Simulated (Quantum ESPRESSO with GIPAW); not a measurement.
# LiTaO3: NMR parameters from first principles

Wanted: NMR shieldings for each site of LiTaO3.

Program: Quantum ESPRESSO with GIPAW 8.0dev (patched build). Level of theory: DFT, PBEsol, plane-wave PAW (pslibrary 1.0.0 recipes), scalar-relativistic, GIPAW; a patched development version of the program. Results are calculated unless marked as measured.

### 1. The structure

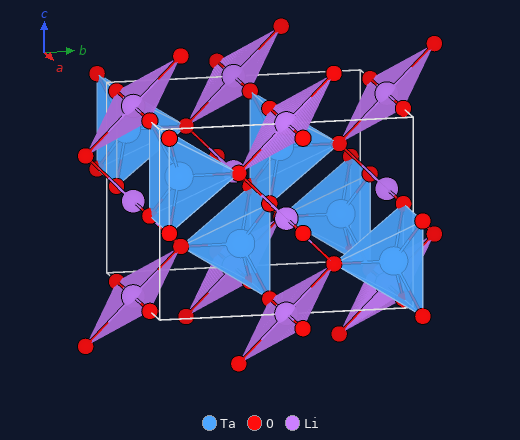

Start, viewed slightly off an axis; tantalum blue, oxygen red, lithium purple. This picture shows the conventional cell, with its axes. Some periodic images of atoms are drawn too.

The cell is a computed entry of the Materials Project; it need not be the form that is stable at ambient conditions.

This structure had its atoms relaxed beforehand (DFT, PBEsol, plane-wave PAW (pslibrary 1.0.0 recipes), Quantum ESPRESSO with GIPAW), starting from the database entry, since shieldings follow bond lengths closely.

### 2. Ground state

The shielding is a linear response of the occupied states, which this run provides. It is converged far beyond what an energy needs, since the response uses the wavefunctions themselves. No empty states are asked for: the response is solved without them. The mesh has a spacing of 0.32 Å⁻¹ at most. The PAW files were made with ld1.x from the pslibrary 1.0.0 recipes, with GIPAW reconstruction switched on.

The input, scf.in:

```
&control
  calculation = 'scf'
  prefix = 'x'
  outdir = './tmp/'
  pseudo_dir = './'
/
&system
  ibrav = 0
  nat = 10
  ntyp = 3
  ecutwfc = 55
  ecutrho = 330
  nbnd = 34
/
&electrons
  conv_thr = 1.0d-10
  mixing_beta = 0.7
  electron_maxstep = 100
/
ATOMIC_SPECIES
  Ta 180.948 Ta.pbesol-spn-kjpaw_psl.1.0.0-gipaw.UPF
  O 15.999 O.pbesol-n-kjpaw_psl.1.0.0-gipaw.UPF
  Li 6.940 Li.pbesol-sl-kjpaw_psl.1.0.0-gipaw.UPF
CELL_PARAMETERS angstrom
  3.37560000 -3.79849800 0.00000000
  3.37560000 3.79849800 0.00000000
  0.00000000 0.00000000 5.68245500
ATOMIC_POSITIONS crystal
  Ta 0.92324827 0.07675173 0.75000000
  Ta 0.07675173 0.92324827 0.25000000
  O 0.18460338 0.18460338 0.50000000
  O 0.81539662 0.81539662 -0.00000000
  O 0.81539662 0.81539662 0.50000000
  O 0.18460338 0.18460338 0.00000000
  O 0.68762861 0.31237139 0.75000000
  O 0.31237139 0.68762861 0.25000000
  Li 0.50000000 0.50000000 0.50000000
  Li 0.50000000 0.50000000 -0.00000000
K_POINTS automatic
  4 4 4 0 0 0
```

Run with:

```console
$ mpirun -np 4 pw.x -nk 4 -in scf.in > scf.out
```

What it wrote:

```text
using ibrav=0 with symmetry is DISCOURAGED, use correct ibrav instead

     bravais-lattice index     =            0
     lattice parameter (alat)  =       9.6029  a.u.
     unit-cell volume          =     983.3893 (a.u.)^3
     number of atoms/cell      =           10
     number of atomic types    =            3
     number of electrons       =        68.00
     number of Kohn-Sham states=           34
     kinetic-energy cutoff     =      55.0000  Ry
     charge density cutoff     =     330.0000  Ry
     scf convergence threshold =      1.0E-10
     mixing beta               =       0.7000
     number of iterations used =            8  plain     mixing
     Exchange-correlation= SLA-PW-PSX-PSC
                           (   1   4  10   8   0   0   0)
[...]
Ta               13.00   180.94800     Ta( 1.00)
     O                 6.00    15.99900     O ( 1.00)
     Li                3.00     6.94000     Li( 1.00)

      8 Sym. Ops., with inversion, found ( 4 have fractional translation)
[...]
number of k points=    21
[...]
Dense  grid:    99515 G-vectors     FFT dimensions: (  60,  60,  64)

     Smooth grid:    54165 G-vectors     FFT dimensions: (  45,  45,  54)

     Check: negative core charge=   -0.000003

     Initial potential from superposition of free atoms

     starting charge      67.9888, renormalised to      68.0000
     Starting wfcs are   54 randomized atomic wfcs

     Self-consistent Calculation

     iteration #  1     ecut=    55.00 Ry     beta= 0.70
     Davidson diagonalization with overlap
     ethr =  1.00E-02,  avg # of iterations =  1.2

     total energy              =   -1711.10865376 Ry
     estimated scf accuracy    <       4.07681167 Ry

     iteration #  2     ecut=    55.00 Ry     beta= 0.70
     Davidson diagonalization with overlap
     ethr =  6.00E-03,  avg # of iterations =  7.6

     total energy              =   -1712.39323604 Ry
     estimated scf accuracy    <       8.69330973 Ry

     iteration #  3     ecut=    55.00 Ry     beta= 0.70
     Davidson diagonalization with overlap
     ethr =  6.00E-03,  avg # of iterations =  2.8

     total energy              =   -1711.66558281 Ry
     estimated scf accuracy    <       2.43105953 Ry

[...]
total energy              =   -1713.60275970 Ry
[...]
iteration # 46     ecut=    55.00 Ry     beta= 0.70
     Davidson diagonalization with overlap
     ethr =  1.02E-12,  avg # of iterations =  2.0

     total energy              =   -1713.60275970 Ry
     estimated scf accuracy    <          8.2E-10 Ry

     iteration # 47     ecut=    55.00 Ry     beta= 0.70
     Davidson diagonalization with overlap
     ethr =  1.02E-12,  avg # of iterations =  6.1

     End of self-consistent calculation
     [one-electron energies left out]

!    total energy              =   -1713.60275970 Ry
     total all-electron energy =    -63332.207987 Ry
     estimated scf accuracy    <          1.2E-11 Ry

     The total energy is the sum of the following terms:
     one-electron contribution =    -267.54720939 Ry
     hartree contribution      =     159.56079384 Ry
     xc contribution           =    -132.07759897 Ry
     ewald contribution        =    -257.03746725 Ry
     one-center paw contrib.   =   -1216.50127793 Ry

     convergence has been achieved in  47 iterations
[...]
JOB DONE.
```

The job ended after 3.6 min (4 MPI ranks of Arm Neoverse V1, shared host; peak memory 0.88 GiB).

It converged in 47 cycles to an estimated accuracy of 1e-11 Ry, on 21 irreducible k-points.

### 3. GIPAW: job nmr

The job finds the current that a weak uniform field induces (applied as a long wave, q_gipaw) and the field that this current makes at each nucleus. On atoms with p or d valence electrons much of the paramagnetic part arises close to the nucleus, where the PAW partial waves rebuild the true states. pawproj makes the reconstruction use the PAW data sets' own projectors.

The input, nmr.in:

```
&inputgipaw
  job = 'nmr'
  prefix = 'x'
  tmp_dir = './tmp/'
  restart_mode = 'from_scratch'
  verbosity = 'low'
  q_gipaw = 0.01
  spline_ps = .true.
  conv_threshold = 1.0d-11
  use_nmr_macroscopic_shape = .false.
  pawproj(1) = .true.
  pawproj(2) = .true.
  pawproj(3) = .true.
/
```

Run with:

```console
$ mpirun -np 4 gipaw.x -in nmr.in > nmr.out
```

What it wrote:

```text
[banner, memory and clock lines left out]
[a note of our patched build left out]

     Parallelizing q-star over 1 images

     IMPORTANT: XC functional enforced from input :
     Exchange-correlation= PBESOL
                           (   1   4  10   8   0   0   0)
     Any further DFT definition will be discarded
     Please, verify this is what you really want

     Check: negative core charge=   -0.000003
[...]
alpha_pv=    133.8204 eV

     spline_ps is .false., expect some extrapolation errors

     q-space interpolation up to    66.00 Rydberg

     GIPAW job: nmr
     NMR macroscopic correction: no
[...]
Computing the magnetic susceptibility     isolve=0    ethr=  0.1000E-10
     Starting from scratch
     k-point #    1 of    21      pool #  1    cpu time:       1.4
[...]
End of magnetic susceptibility calculation

     f-sum rule (1st term):
           -68.3706          0.0000          0.0000
             0.0000        -68.3156          0.0000
             0.0000          0.0000        -68.3598

     f-sum rule (2nd term):
            -1.6541         -0.0000          0.0000
            -0.0000         -1.7093          0.0000
             0.0000          0.0000         -1.6707

     f-sum rule (should be   -70.0221):
           -70.0248          0.0000          0.0000
             0.0000        -70.0249          0.0000
             0.0000          0.0000        -70.0306

[... susceptibilities left out ...]
     Contributions to the NMR chemical shifts: -------------------------------

     Macroscopic shape contribution in ppm:                    0.00
             0.0000          0.0000          0.0000
             0.0000          0.0000          0.0000
             0.0000          0.0000          0.0000

     Core contribution in ppm:

     Atom  1  Ta  pos: (  0.664271 -0.632749  0.838671)  core sigma:        9173.71
     Atom  2  Ta  pos: (  0.664271  0.632749  0.279557)  core sigma:        9173.71
     Atom  3  O   pos: (  0.245253  0.000000  0.559114)  core sigma:         270.50
     Atom  4  O   pos: (  1.083289  0.000000  0.000000)  core sigma:         270.50
     Atom  5  O   pos: (  1.083289  0.000000  0.559114)  core sigma:         270.50
     Atom  6  O   pos: (  0.245253  0.000000  0.000000)  core sigma:         270.50
     Atom  7  O   pos: (  0.664271 -0.280502  0.838671)  core sigma:         270.50
     Atom  8  O   pos: (  0.664271  0.280502  0.279557)  core sigma:         270.50
     Atom  9  Li  pos: (  0.664271  0.000000  0.559114)  core sigma:           0.00
     Atom 10  Li  pos: (  0.664271  0.000000  0.000000)  core sigma:           0.00

     Bare contribution in ppm:

     Atom  1  Ta  pos: (  0.664271 -0.632749  0.838671)  bare sigma:         -28.10
[...]
Atom  2  Ta  pos: (  0.664271  0.632749  0.279557)  bare sigma:         -28.10
[...]
Atom  3  O   pos: (  0.245253  0.000000  0.559114)  bare sigma:         -39.44
[...]
Atom  4  O   pos: (  1.083289  0.000000  0.000000)  bare sigma:         -39.44
[...]
Atom  5  O   pos: (  1.083289  0.000000  0.559114)  bare sigma:         -39.44
[...]
Atom  6  O   pos: (  0.245253  0.000000  0.000000)  bare sigma:         -39.44
[...]
Atom  7  O   pos: (  0.664271 -0.280502  0.838671)  bare sigma:         -46.75
[...]
Atom  8  O   pos: (  0.664271  0.280502  0.279557)  bare sigma:         -46.75
[...]
Atom  9  Li  pos: (  0.664271  0.000000  0.559114)  bare sigma:          17.24
[...]
Atom 10  Li  pos: (  0.664271  0.000000  0.000000)  bare sigma:          17.24
[...]
Diamagnetic contribution in ppm:

     Atom  1  Ta  pos: (  0.664271 -0.632749  0.838671)  dia sigma:         -73.39
[...]
Atom  2  Ta  pos: (  0.664271  0.632749  0.279557)  dia sigma:         -73.39
[...]
Atom  3  O   pos: (  0.245253  0.000000  0.559114)  dia sigma:          17.47
[...]
Atom  4  O   pos: (  1.083289  0.000000  0.000000)  dia sigma:          17.47
[...]
Atom  5  O   pos: (  1.083289  0.000000  0.559114)  dia sigma:          17.47
[...]
Atom  6  O   pos: (  0.245253  0.000000  0.000000)  dia sigma:          17.47
[...]
Atom  7  O   pos: (  0.664271 -0.280502  0.838671)  dia sigma:          17.35
[...]
Atom  8  O   pos: (  0.664271  0.280502  0.279557)  dia sigma:          17.35
[...]
Atom  9  Li  pos: (  0.664271  0.000000  0.559114)  dia sigma:          70.35
[...]
Atom 10  Li  pos: (  0.664271  0.000000  0.000000)  dia sigma:          70.35
[...]
Paramagnetic contribution in ppm:

     Atom  1  Ta  pos: (  0.664271 -0.632749  0.838671)  para sigma:       -8321.47
[...]
Atom  2  Ta  pos: (  0.664271  0.632749  0.279557)  para sigma:       -8321.47
[...]
Atom  3  O   pos: (  0.245253  0.000000  0.559114)  para sigma:        -160.64
[...]
Atom  4  O   pos: (  1.083289  0.000000  0.000000)  para sigma:        -160.64
[...]
Atom  5  O   pos: (  1.083289  0.000000  0.559114)  para sigma:        -160.64
[...]
Atom  6  O   pos: (  0.245253  0.000000  0.000000)  para sigma:        -160.64
[...]
Atom  7  O   pos: (  0.664271 -0.280502  0.838671)  para sigma:        -178.29
[...]
Atom  8  O   pos: (  0.664271  0.280502  0.279557)  para sigma:        -178.29
[...]
Atom  9  Li  pos: (  0.664271  0.000000  0.559114)  para sigma:          -1.57
[...]
Atom 10  Li  pos: (  0.664271  0.000000  0.000000)  para sigma:          -1.57
[...]
Paramagnetic US occ-occ contribution in ppm:

     Atom  1  Ta  pos: (  0.664271 -0.632749  0.838671)  para_oo sigma:         -45.41
[...]
Atom  2  Ta  pos: (  0.664271  0.632749  0.279557)  para_oo sigma:         -45.41
[...]
Atom  3  O   pos: (  0.245253  0.000000  0.559114)  para_oo sigma:           0.43
[...]
Atom  4  O   pos: (  1.083289  0.000000  0.000000)  para_oo sigma:           0.43
[...]
Atom  5  O   pos: (  1.083289  0.000000  0.559114)  para_oo sigma:           0.43
[...]
Atom  6  O   pos: (  0.245253  0.000000  0.000000)  para_oo sigma:           0.43
[...]
Atom  7  O   pos: (  0.664271 -0.280502  0.838671)  para_oo sigma:          -0.02
[...]
Atom  8  O   pos: (  0.664271  0.280502  0.279557)  para_oo sigma:          -0.02
[...]
Atom  9  Li  pos: (  0.664271  0.000000  0.559114)  para_oo sigma:          -0.01
[...]
Atom 10  Li  pos: (  0.664271  0.000000  0.000000)  para_oo sigma:          -0.01
[...]
Paramagnetic US L_R Q_R contribution in ppm:

     Atom  1  Ta  pos: (  0.664271 -0.632749  0.838671)  para_lq sigma:        2192.15
[...]
Atom  2  Ta  pos: (  0.664271  0.632749  0.279557)  para_lq sigma:        2192.15
[...]
Atom  3  O   pos: (  0.245253  0.000000  0.559114)  para_lq sigma:        -212.35
[...]
Atom  4  O   pos: (  1.083289  0.000000  0.000000)  para_lq sigma:        -212.35
[...]
Atom  5  O   pos: (  1.083289  0.000000  0.559114)  para_lq sigma:        -212.35
[...]
Atom  6  O   pos: (  0.245253  0.000000  0.000000)  para_lq sigma:        -212.35
[...]
Atom  7  O   pos: (  0.664271 -0.280502  0.838671)  para_lq sigma:        -214.25
[...]
Atom  8  O   pos: (  0.664271  0.280502  0.279557)  para_lq sigma:        -214.25
[...]
Atom  9  Li  pos: (  0.664271  0.000000  0.559114)  para_lq sigma:          -0.15
[...]
Atom 10  Li  pos: (  0.664271  0.000000  0.000000)  para_lq sigma:          -0.15
[...]
Total NMR chemical shifts in ppm: ---------------------------------------
     (adopting the Simpson convention for anisotropy and asymmetry)-----------

     Atom  1  Ta  pos: (  0.664271 -0.632749  0.838671)  Total sigma:        2897.49
          1770.0645          0.0000         -0.0000
             0.0000       4793.2772         -0.0000
            -0.0000         -0.0000       2129.1165

     Ta      1    anisotropy:   2843.69    eta:    0.1894
[...]
Atom  2  Ta  pos: (  0.664271  0.632749  0.279557)  Total sigma:        2897.49
[... its tensor is left out ...]
     Atom  3  O   pos: (  0.245253  0.000000  0.559114)  Total sigma:        -124.03
           -75.0408          0.0000          0.0000
             0.0000       -206.9735         36.3808
            -0.0000         62.3948        -90.0704

     O       3    anisotropy:   -151.52    eta:    0.0301
[...]
Atom  4  O   pos: (  1.083289  0.000000  0.000000)  Total sigma:        -124.03
[... its tensor is left out ...]
     Atom  5  O   pos: (  1.083289  0.000000  0.559114)  Total sigma:        -124.03
[... its tensor is left out ...]
     Atom  6  O   pos: (  0.245253  0.000000  0.000000)  Total sigma:        -124.03
[... its tensor is left out ...]
     Atom  7  O   pos: (  0.664271 -0.280502  0.838671)  Total sigma:        -151.46
          -271.6409         -0.0000         -0.0000
            -0.0000        232.3586          0.0000
            -0.0000          0.0000       -415.0906

     O       7    anisotropy:    575.72    eta:    0.3737
[...]
Atom  8  O   pos: (  0.664271  0.280502  0.279557)  Total sigma:        -151.46
[... its tensor is left out ...]
     Atom  9  Li  pos: (  0.664271  0.000000  0.559114)  Total sigma:          85.86
            87.3658         -0.0000          0.0000
            -0.0000         84.4788         -6.9492
             0.0000         -3.5645         85.7368

     Li      9    anisotropy:     -9.07    eta:    0.5021
[...]
Atom 10  Li  pos: (  0.664271  0.000000  0.000000)  Total sigma:          85.86
[... its tensor is left out ...]
```

It took 23 min on 4 MPI ranks; peak memory 0.52 GiB.

The f-sum rule is met to 0.0085 of 70.0 (0.01 %). Converged shieldings require that this miss be small, but a small miss does not prove them.

From the symmetric part of each tensor, with principal values σ11 ≤ σ22 ≤ σ33: σ_iso is their mean, the span is σ33 − σ11 and the skew 3(σ_iso − σ22)/span. (gipaw.x prints an anisotropy in another convention.)

| site | atom no. | atoms in cell | σ_iso (ppm) | span (ppm) | skew |
| --- | --- | --- | --- | --- | --- |
| Ta | 1 | 2 | 2897 | 3023 | 0.76 |
| O(1) | 3 | 4 | -124.0 | 153.0 | -0.96 |
| O(2) | 7 | 2 | -151.5 | 647.5 | 0.56 |
| Li | 9 | 2 | 85.86 | 10.59 | -0.43 |

The macroscopic shape term is switched off. For a spherical sample the valence susceptibility of this run would add about 3 ppm to every site, a rough estimate, since the susceptibility converges slowly and lacks part of the PAW terms. Differences within the crystal don't depend on it, but shieldings of different compounds can't be compared to better than a few ppm without it.

In this run the largest span among the lighter atoms is that of O(2) (site symmetry m2m), with principal values -415.1, -271.6 and 232.4 ppm.

7Li, 17O and 181Ta also have a quadrupolar coupling here. It is not given: on PAW files the efg job of this gipaw.x leaves out the augmentation charge of neighbouring atoms and can miss by tens of per cent.

### 4. From shieldings to shifts

A shielding is counted from the bare nucleus and a shift from a reference compound, with the opposite sign. Here the reference is a mean over several measured solids, with the slope held at one.

To turn shieldings into shifts, lines fitted to measured solids are used. 7Li: δ = (87.45 − σ), zero at aqueous Li+, fitted to 8 measured values, from Li2CO3, Li2O, Li2S, Li2Si2O5, LiBr, LiCl, LiF and LiPF6, with a scatter of 0.96 ppm r.m.s., with σ taken with the shape term of a sphere (3.0 ppm here). Kinds of site that fitted badly were split off after the misses were seen, so the scatter is that of the points kept.

Covalently bonded atoms count as neighbours within 1.18 times the sum of their radii. Otherwise a cation's neighbours lie within 1.2 times its shortest bond (1.3 for large cations, each anion's radius taken off where they differ), and an anion's are the cations that count it.

| site | atom no. | atoms in cell | surroundings | bonds (Å) | δ_iso (ppm) |
| --- | --- | --- | --- | --- | --- |
| Ta | 1 | 2 | TaO5 | 1.79 to 1.98 | - |
| O(1) | 3 | 4 | bound to Ta2Li | 1.98 to 2.13 | - |
| O(2) | 7 | 2 | bound to TaLi2 | 1.79 to 2.01 | - |
| Li | 9 | 2 | LiO4 | 2.01 to 2.13 | -1.45 |

The 2 O sites spread over 27.4 ppm in shielding, from O(2) (least shielded) to O(1).

### 5. Results

```yaml
7li_shift: -1.45 ppm
17o_shielding_without_shape_term: -151.5, -124.0 ppm
181ta_shielding_without_shape_term: 2897 ppm
```

7Li has one site (LiO4), with isotropic shift -1.45 ppm. No sound run at another cutoff or mesh is at hand, so convergence rests on the f-sum rule and on experience with these files. Spin-orbit coupling is missing, which matters for Ta and for the light atoms bound to such centres. The scalar-relativistic files are used with non-relativistic response operators, which weighs most on the heavy atoms' own shieldings. This build of gipaw.x prints that it is not audited and that its numbers are no references by themselves. It also reports spline_ps as false although the input sets it; why was not traced. pw.x warned of eigenvalues not converged in some cycles of 2 ground-state runs, which then met the threshold.

[Banner, clock, file and message-heading lines were taken out of the pw.x and gipaw.x logs.]

[Logs are printed without paths, hosts, clocks, repeated set-up lines and the standing remarks that a program may print on its own settings, such as how far it seeks lower states.]

[Hosts, paths, dates, database ids (printed as entryN), source tags and the programs' standing remarks are cut or masked in the printed files.]

[Where no reference line passes its bar on scatter, no shift is given, so a measured shift of this compound may stand uncompared.]
